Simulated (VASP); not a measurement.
# Electronic density of states of LaAgSb₂

LaAgSb₂, tetragonal, space group P4/nmm (No. 129); a = 4.408 Å and c = 10.493 Å. Calculated in VASP with the PBEsol functional (7 × 7 × 3 k-points). Zero is the Fermi level.

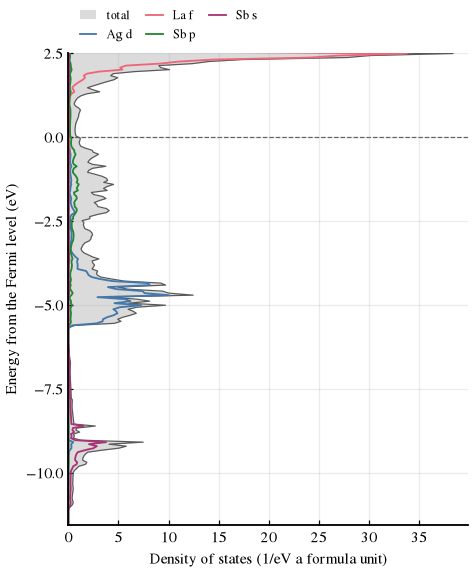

The density of states at the Fermi level is 0.91 per eV and formula unit. That is little beside the 2.7 that the 2 eV below average. Free of electron–phonon enhancement, the electronic heat capacity that goes with it has γ = 2.1 mJ/(mol K²). From about −5.7 eV up to zero the filled states follow one another without a break and hold 20 electrons a formula unit; taken together they are mainly Ag d (about 45 %). The next group, from −11.1 to −6.3 eV, holds 4 electrons: mainly Sb s (about 50 %). The run's other 8 electrons a formula unit lie deeper. Shares are parts of the total, and like the curves by orbital they count only what lies inside spheres round the atoms. Spin–orbit coupling is left out; with Sb in the crystal it would split and shift some of these bands. PBEsol puts the empty La 4f states 2 to 3 eV too low. LaAgSb₂ is reported in other crystal structures too.

The run (VASP, SCF and DOS, PBEsol, LaAgSb2, 8 atoms, k-mesh 7×7×3, cutoff 400 eV) took 26 s on 4 MPI ranks of Intel Xeon 6975P-C (Granite Rapids), shared host.
